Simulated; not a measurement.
# TiAl: energy landscapes

This session takes TiAl and sets out to break the symmetry and see whether a relaxation comes back.

Program: an electronic-structure code. Level of theory: DFT PBEsol, scalar-relativistic, plane waves, PAW. These are calculated values, not measurements.

1 further run of the same task is left out (set aside as unsound or not needed).

## Step 1: The structure to begin with

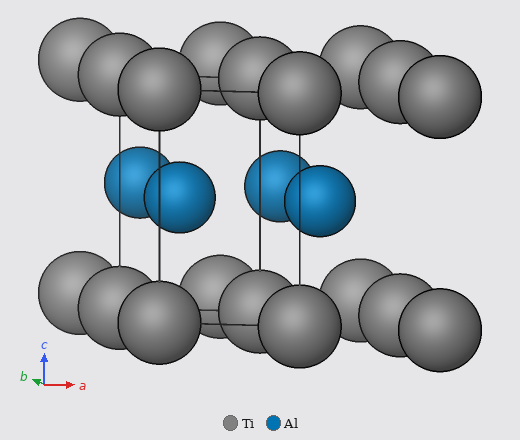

The starting structure, seen slightly off an axis (titanium grey, aluminium blue). 2×2×1 cells are drawn. Atoms on the faces are drawn again on the opposite ones.

Structure file:

```xyz
2
Lattice="2.8478 0.0000 0.0000 -1.4239 2.4663 0.0000 0.0000 0.0000 4.6199" Properties=species:S:1:pos:R:3 pbc="T T T"
Ti    0.0000    0.0000    0.0000
Al    0.0000    1.6442    2.3100
```

It goes back to an entry of the Materials Project, which need not be the stable form.

It is the result of an earlier relaxation at this level (volume 16.22 Å³/atom; gap on the mesh: none (metal)).

## Step 2: The undisturbed cell

The input, input.yaml:

```yaml
crystal:
  lattice:
    - [2.8478212843, 0.0, 0.0]
    - [-1.4239106421, 2.4662855776, 0.0]
    - [0.0, 0.0, 4.6199447408]
  atoms:
    - { symbol: Ti, position: [0.0, 0.0, 0.0] }
    - { symbol: Al, position: [0.3333333333, 0.6666666667, 0.5] }
basis:
  ecutwfc: 420
kpoints:
  mp_grid: { grid: [12, 12, 8] }
hamiltonian:
  xc: pbesol
scf:
  occupations: { method: gaussian, width: 0.15 }
output:
  forces: true
  stress: true
  eigenvalues: true
  write_density: true
  write_potential: true
  elf: true
  volumetric_format: npy
```

Run with:

```
dft run input.yaml --threads 1 --pin off --max-ram 2560MiB --backend cpu --events-out ev --progress --plain --runs-dir out
```

What it wrote:

```text
Warning: RAYON_NUM_THREADS=1 ignored (pool sized by the plan → 1); use --threads N
Engine: dft, aarch64-unknown-linux-gnu
Pseudopotentials: kind: paw
Pseudopotential: Ti, paw, valence charge 12, recommended cutoff 420 eV (normal), Ti.paw
Pseudopotential: Al, paw, valence charge 3, recommended cutoff 420 eV (normal), Al.paw
Functional definition: PBEsol
  exchange = pbesol_x
  correlation = pbesol_c
Crystal: 2 atoms, lattice volume = 32.448 Å³
Basis set: ecut = 420 eV, 627 PW (Γ), exchange–correlation on 40×40×64 points (8 copies of the dense FFT grid, shifted against one another)
Bands: 12, of which v1, the nominal top of the filled ones, is band 8 counted from 1 (7 counted from 0)
Symmetry: 12 space group operations
Space group: P-6m2 (ITA 187), of the structure as read, at distance tolerance 3.2e-5 Å
k-points: 95 of 1152 (time reversal used)
Non-local potential: Ti, projectors of the file, l = 0: 3, l = 1: 2, l = 2: 3, l = 3: 1
Non-local potential: Al, projectors of the file, l = 0: 2, l = 1: 2, l = 2: 1
PAW form: soft (Blöchl's): semilocal exchange-correlation on the pseudo side does not see the compensation charge
PAW frozen core: Ti, regenerated for the run's functional, and the local potential with it (the file was generated under x = pbe(κ = 0.804, μ = 0.2195149727645171), c = pbe(β = 0.06672455060314922))
PAW frozen core: Al, regenerated for the run's functional, and the local potential with it (the file was generated under x = pbe(κ = 0.804, μ = 0.2195149727645171), c = pbe(β = 0.06672455060314922))
PAW one-centre angular grid: Ti, 590 points (default); XC on 64 Gauss nodes
PAW one-centre angular grid: Al, 110 points (default); XC on 64 Gauss nodes
Initial density: superposition of atomic densities (neutral atoms: chi_scale 0, normalization atom), corrected by the library's trained network
Initial wavefunctions: pseudopotential atomic-orbital guess
Functional: x = pbesol(κ = 0.804, μ = 0.12345679012345678), c = pbesol(β = 0.046)
SCF iter   1: F=—  HF=-2998.966438 eV  |F-HF|=—  |Δ(HF+E_count)|=         —  Δρ=9.15e-3  dr2=3.78e-2  ethr=1.77e-3  ⟨swp⟩=5.0  Hψ=5759  notcnv=0
preconditioner: auto → none  [metal: Δε(μ)=0.010 eV  Ē_g=5.257 eV  σ=0.150 eV  W_gap=0.04  n_scr=2 (ndim 8)  ℏωp=17.2 eV  f_vac=0.000  D(μ)=2.85/eV (n_scr^D=34)  sad-step TF]
SCF iter   2: F=—  HF=-2998.961951 eV  |F-HF|=—  |Δ(HF+E_count)|=   4.49e-3  Δρ=5.64e-3  dr2=1.77e-2  ethr=2.52e-4  ⟨swp⟩=1.0  Hψ=1900  notcnv=0
SCF iter   3: F=—  HF=-2998.959088 eV  |F-HF|=—  |Δ(HF+E_count)|=   2.86e-3  Δρ=1.16e-3  dr2=9.71e-4  ethr=1.18e-4  ⟨swp⟩=2.0  Hψ=1278  notcnv=0
SCF iter   4: F=—  HF=-2998.958846 eV  |F-HF|=—  |Δ(HF+E_count)|=   2.42e-4  Δρ=2.84e-4  dr2=1.57e-5  ethr=6.47e-6  ⟨swp⟩=2.3  Hψ=1539  notcnv=0
SCF iter   5: F=—  HF=-2998.958815 eV  |F-HF|=—  |Δ(HF+E_count)|=   3.16e-5  Δρ=3.88e-5  dr2=4.18e-7  ethr=1.05e-7  ⟨swp⟩=2.7  Hψ=1881  notcnv=0
SCF iter   6: F=-2998.958815 eV  HF=-2998.958815 eV  |F-HF|=2.50e-9  |Δ(HF+E_count)|=   4.49e-8  Δρ=4.40e-6  dr2=5.32e-9  ethr=6.67e-10  ⟨swp⟩=8.2  Hψ=6574  notcnv=0
SCF 1 converged in 6 iterations: F = -2998.958815 eV  dr2 = 5.32e-9
SCF converged after 6 iterations
Free energy (F): -2998.958815 eV
Harris-Foulkes:  -2998.958815 eV  (|F-HF|=2.50e-9)
Internal energy: -2998.926860 eV  (E = F + TS)
E sigma→0 (E₀):  -2998.942837 eV
Entropy (-TS):   -0.031955 eV (-15.978 meV/atom)
Fermi energy:    10.701991 eV
--- Per-component energies (eV) ---
  E_band       = -164.549401
  E_kinetic    = 296.297172
  E_local      = -1142.448192  (includes V_loc(G=0)·N_el)
  E_nonlocal   = 20.047739
  E_hartree    = 493.633383
  E_xc         = -136.625906
  E_vxc        = -151.335551  (∫ρ·V_xc dr)
  E_paw        = -1477.478995  (= ΣΔE_a)
  E_vpaw       = -174.374854  (= ΣTr[D̂ρ^β])
  E_aug_tail   = 0.000113  (compensation charges beyond the density's cutoff)
  E_ewald      = -1052.510696
  E_core_change = 0.158523  (= ΣΔE_core)
  E_smearing   = -0.031955  (= −TS)
  E_closure    = 0.000000  (closes the sum)
  Σ components = -2998.958815   (vs F -2998.958815, Δ=0.00e0)
--- Forces (eV/Å), atoms counted from 1 ---
  atom   1  Ti     0.00000000     0.00000000     0.00000000
  atom   2  Al     0.00000000     0.00000000     0.00000000
  max |Σ_I F_I| component: 4.86e-17 eV/Å
--- Stress (GPa, compression-positive) ---
        0.088106      -0.000000       0.000000
       -0.000000       0.088106       0.000000
        0.000000       0.000000      -0.210761
  P = ⅓ Tr σ = -0.0115 GPa (-0.115 kbar)
--- Band table (eV; the first three rows and the last of 95) ---
  k-point 0: bands = ["-45.4955", "-21.9366", "-21.4886", "-21.4886", "1.6654", "8.3895", "8.9041", "12.0097", "12.0097", "13.5438", "13.5438", "14.8032"]
  k-point 1: bands = ["-45.4954", "-21.9374", "-21.4886", "-21.4886", "1.7664", "7.6122", "9.4699", "12.0117", "12.0117", "13.5315", "13.5315", "15.1338"]
  k-point 2: bands = ["-45.4954", "-21.9394", "-21.4886", "-21.4886", "2.0461", "6.5949", "9.9518", "12.0165", "12.0165", "13.5022", "13.5022", "16.0059"]
  k-point 94: bands = ["-45.3763", "-21.9261", "-21.9226", "-21.8223", "8.6292", "8.7210", "10.0116", "10.0701", "10.7003", "11.9797", "14.0918", "15.3635"]
```

It took 4.8 s on 1 thread of Arm Neoverse V2, shared host; peak memory 0.33 GiB.

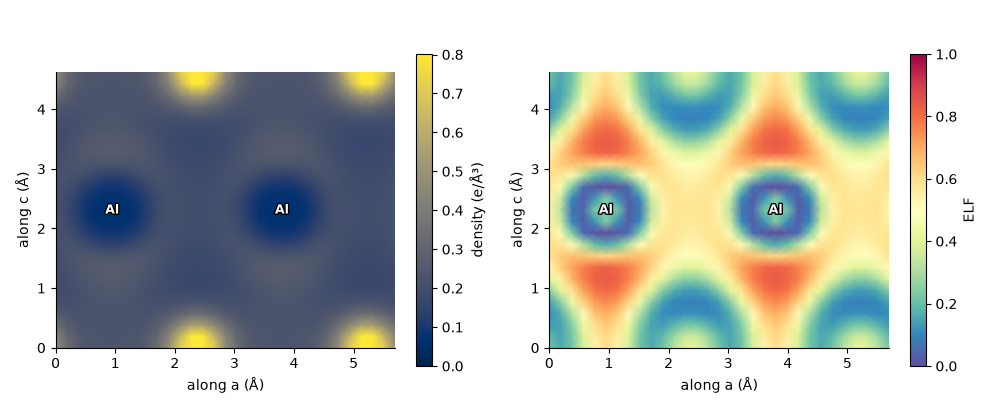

Density (left) and ELF (right) in a lattice plane of the grid's cell (edges 2.85 and 4.62 Å, at 0.667 of the third edge), which holds Al. Only atoms in the plane are labelled; the density scale stops at 0.80 e/Å³. Both are smooth fields of the valence electrons: close to the nuclei they are not physical.

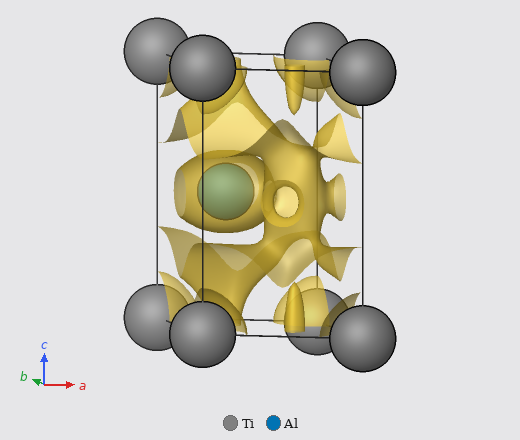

Surface of ELF = 0.48, drawn in one cell.

Maxima of ELF outside the ion cores: 0.83 beside Al, off the lines to its neighbours, 1.2 Å from Al; 0.54 between the atoms, 1.6 Å from Ti.

Reference values: F = -2998.9588 eV; pressure -0.01 GPa; largest force 0.000 eV/Å; gap on the mesh none (metal).

## Step 3: Breaking the symmetry

All atoms moved at random, sigma 0.15 Å a component. Displacements in the unstrained cell, with the mean shift removed:

| atom | ux (Å) | uy (Å) | uz (Å) |
| --- | --- | --- | --- |
| Ti1 | 0.052 | -0.215 | 0.014 |
| Al2 | -0.052 | 0.215 | -0.014 |

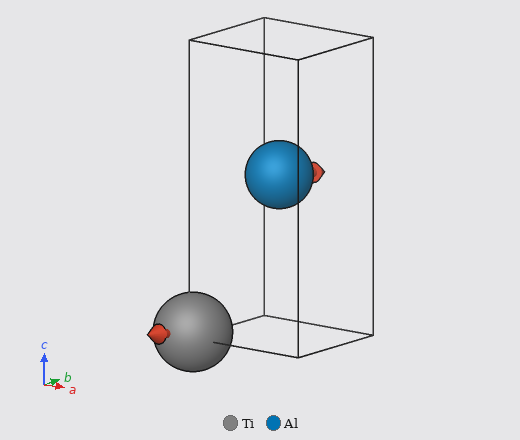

The displacements as arrows, enlarged. Each atom of the cell is drawn once.

## Step 4: The disturbed cell, one point

The input, input.yaml:

```yaml
crystal:
  lattice:
    - [2.8478212843, 0.0, 0.0]
    - [-1.4239106421, 2.4662855776, 0.0]
    - [0.0, 0.0, 4.6199447408]
  atoms:
    - { symbol: Ti, position: [-0.0253574465, -0.0873414886, 0.002932578] }
    - { symbol: Al, position: [0.3586907799, 0.7540081553, 0.497067422] }
basis:
  ecutwfc: 420
kpoints:
  mp_grid: { grid: [12, 12, 8] }
hamiltonian:
  xc: pbesol
scf:
  occupations: { method: gaussian, width: 0.15 }
output:
  forces: true
  stress: true
  eigenvalues: true
```

Run with:

```
dft run input.yaml --threads 1 --pin off --max-ram 2560MiB --backend cpu --events-out ev --progress --plain --runs-dir out
```

What it wrote, shortened:

```text
Warning: RAYON_NUM_THREADS=1 ignored (pool sized by the plan → 1); use --threads N
[...]
Pseudopotentials: kind: paw
Pseudopotential: Ti, paw, valence charge 12, recommended cutoff 420 eV (normal), Ti.paw
Pseudopotential: Al, paw, valence charge 3, recommended cutoff 420 eV (normal), Al.paw
Functional definition: PBEsol
[...]
Crystal: 2 atoms, lattice volume = 32.448 Å³
[...]
  atom   1  Ti    -0.41715797     0.40073279    -0.22284152
  atom   2  Al     0.41716112    -0.40073678     0.22287794
[...]
--- Stress (GPa, compression-positive) ---
        6.987000      -1.072813       0.255390
       -1.072813      -6.862274      -0.215584
        0.255390      -0.215583       3.763822
  P = ⅓ Tr σ = 1.2962 GPa (12.962 kbar)
--- Band table (eV; the first three rows and the last of 580) ---
  k-point 0: bands = ["-45.4831", "-21.9276", "-21.4942", "-21.4656", "1.6627", "8.3963", "8.9162", "11.9850", "12.0421", "13.4458", "13.6227", "14.7387"]
[...]
```

Run time: 21 s. Hardware: 1 thread of Arm Neoverse V2, shared host; peak memory 0.54 GiB.

[end of part 1 of 4]
